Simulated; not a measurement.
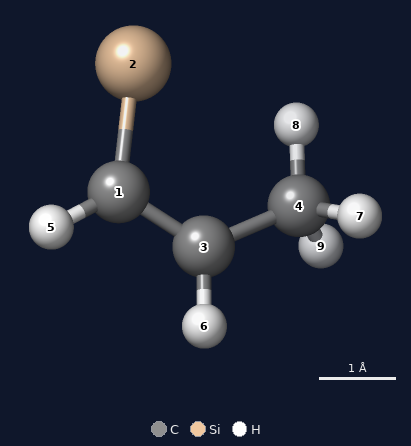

*The input geometry (ball-and-stick view, seen at a tilt; atoms are numbered from 1 in the order of the input).*

Bond lengths as drawn: C–C 1.36 to 1.48 Å, C–H 1.09 to 1.11 Å and C–Si 1.79 Å.

## Run report: C$_{3}$H$_{5}$Si (charge +1), single-point calculation

System: C$_{3}$H$_{5}$Si, charge +1.
Method: RKS B3LYP-D4/def2-TZVPP.

The geometry comes from this level: PBE0-D4/def2-TZVP.

**Input file**
```yaml
crystal:
  periodic: [false, false, false]
  atoms:
    - {symbol: C, position_ang: [-0.389481, 0.914523, -0.574907]}
    - {symbol: Si, position_ang: [-1.298515, -0.271810, -1.556179]}
    - {symbol: C, position_ang: [0.219105, 0.349123, 0.502289]}
    - {symbol: C, position_ang: [0.147919, -1.089926, 0.843097]}
    - {symbol: H, position_ang: [-0.293446, 1.981291, -0.763127]}
    - {symbol: H, position_ang: [0.806257, 0.968136, 1.180526]}
    - {symbol: H, position_ang: [1.151671, -1.526399, 0.871918]}
    - {symbol: H, position_ang: [-0.452583, -1.698224, 0.141346]}
    - {symbol: H, position_ang: [-0.284271, -1.225986, 1.839884]}
basis:
  gaussian: {orbitals: def2-TZVPP}
total_charge: 1
hamiltonian: {xc: {name: B3LYP}, dispersion: d4}
```

Command:
```bash
dft run in.yaml --threads 2 --pin off --events-out ev --progress --plain --max-ram 4352MiB
```

**The program's output**
```
Functional definition: B3LYP
  name "B3LYP"
  cite "Stephens, Devlin, Chabalowski & Frisch, J. Phys. Chem. 98, 11623 (1994) doi:10.1021/j100096a001"
  cite "Becke, Phys. Rev. A 38, 3098 (1988) doi:10.1103/PhysRevA.38.3098"
  cite "Lee, Yang & Parr, Phys. Rev. B 37, 785 (1988) doi:10.1103/PhysRevB.37.785"
  cite "Vosko, Wilk & Nusair, Can. J. Phys. 58, 1200 (1980) doi:10.1139/p80-159"
  parameter a0 = 0.2
  parameter ax = 0.72
  parameter ac = 0.81
  exchange = (1 - a0 - ax)*slater_x + ax*b88_x + a0*exact_x
  correlation = (1 - ac)*vwn_rpa_c + ac*lyp_c
1126 factors; their error is unknown
mean field evaluation 1: about -11042.2288 eV, gradient 9.0e1 eV
mean field evaluation 2: about -10913.3549 eV, gradient 1.9e2 eV
mean field evaluation 4: about -11061.2764 eV, gradient 2.4e1 eV
mean field evaluation 8: about -11062.6369 eV, gradient 1.6e-1 eV
mean field evaluation 16: about -11062.6394 eV, gradient 5.9e-4 eV
mean field -11062.63937663 eV, -406.5444985647 hartree, gradient 3.4e-5 eV, S^2 0.000000; 0 other end points of the search recorded, 0 dependent functions left out
reference -11062.63961027 eV, -406.5445071509 hartree; 18, 18 occupied and 187, 187 virtual orbitals, 1126 factors
Total energy: -11062.91940060 eV, -406.5547892560 hartree
```

**Key numbers**

- outcome: converged
- total energy: −11062.9194 eV
- mean-field energy: −11062.6396 eV
- dispersion energy: −0.2798 eV
- SCF solution under orbital rotations: stable
- hardware: 2 threads of Arm Neoverse V2, 23 GiB of memory available, shared host
- wall time: 2.6 s (CPU time 5 s)
- peak memory: 0.32 GiB
